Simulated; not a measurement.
# Single-point calculation, with input and output: H2Te

The run: single-point calculation of H2Te. Method and program: RKS B97M-V/def2-TZVPPD.

The geometry comes from this level: PBE0-D4/def2-TZVP.

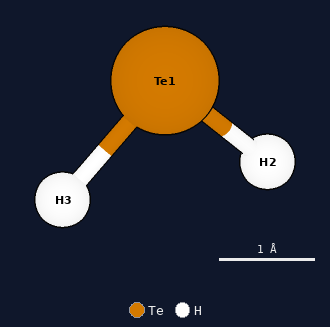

**Figure 1.** The structure (ball-and-stick view, seen at a tilt; atoms are numbered from 1 in the order of the input). Bond lengths as drawn: H–Te 1.66 Å.

## The input
```yaml
crystal:
  periodic: [false, false, false]
  atoms:
    - {symbol: Te, position_ang: [-0.638813, 0.130457, 2.019323]}
    - {symbol: H, position_ang: [0.788566, 0.959051, 1.888052]}
    - {symbol: H, position_ang: [0.177524, -1.307891, 1.942145]}
basis:
  gaussian: {orbitals: "def2-TZVPPD.json"}
hamiltonian: {xc: {name: B97M-V}}
```

Machine: 4 threads of AMD EPYC, 15 GiB of memory available, shared host.

Run as:
```bash
dft run in.yaml --threads 4 --pin off --events-out ev --progress --plain --max-ram 9574MiB
```

## Log
```
Functional definition: B97M-V
  name "B97M-V"
  cite "Mardirossian & Head-Gordon, J. Chem. Phys. 142, 074111 (2015) doi:10.1063/1.4907719"
  cite "Becke, J. Chem. Phys. 107, 8554 (1997) doi:10.1063/1.475007"
  cite "Vydrov & Van Voorhis, J. Chem. Phys. 133, 244103 (2010) doi:10.1063/1.3521275"
  # Of w^i u^j: cxij and so on, Table III.
  parameter cx00 = 1.000
  parameter cx01 = 1.308
  parameter cx02 = 1.901
  parameter cx10 = 0.416
  parameter cx11 = 3.070
  parameter css00 = 1.000
  parameter css02 = -1.855
  parameter css10 = -5.668
  parameter css32 = -20.497
  parameter css42 = -20.364
  parameter cos00 = 1.000
  parameter cos01 = 1.573
  parameter cos03 = -6.298
  parameter cos10 = 2.535
  parameter cos32 = -6.427
  parameter b = 6.0
  parameter c = 0.01
  gx(w, u) = cx00 + cx01*u + cx02*u^2 + (cx10 + cx11*u)*w
  gss(w, u) = css00 + css02*u^2 + css10*w + (css32*w^3 + css42*w^4)*u^2
  gos(w, u) = cos00 + cos01*u + cos03*u^3 + cos10*w + cos32*w^3*u^2
  exchange = spin_sum(e_x_unif_s*gx(b97_w, b97_u_x))
  correlation = spin_sum(e_c_pw_mod_same_spin*gss(b97_w, b97_u_same))
      + integral(e_c_pw_mod_opposite_spin*gos(b97_w_opposite, b97_u_opposite)) + vv10(b, c)
567 factors; their error is unknown
mean field evaluation 1: about -7325.0554 eV, gradient 9.5e0 eV
mean field evaluation 2: about -7325.0581 eV, gradient 1.2e1 eV
mean field evaluation 4: about -7325.3680 eV, gradient 6.4e-1 eV
mean field evaluation 8: about -7325.3624 eV, gradient 2.2e-1 eV
mean field evaluation 16: about -7325.3624 eV, gradient 8.7e-6 eV
mean field -7325.36243090 eV, -269.2021040266 hartree, gradient 8.7e-6 eV, S^2 0.000000; 0 other end points of the search recorded, 0 dependent functions left out
reference -7325.36249371 eV, -269.2021063347 hartree; 13, 13 occupied and 80, 80 virtual orbitals, 567 factors
Total energy: -7325.36249371 eV, -269.2021063347 hartree
```

## Results in brief

```tsv
quantity	value
outcome	converged
total energy	−7325.3625 eV
SCF solution under orbital rotations	stable
wall time	0.55 s (CPU time 1.7 s)
peak memory	0.4 GiB
```
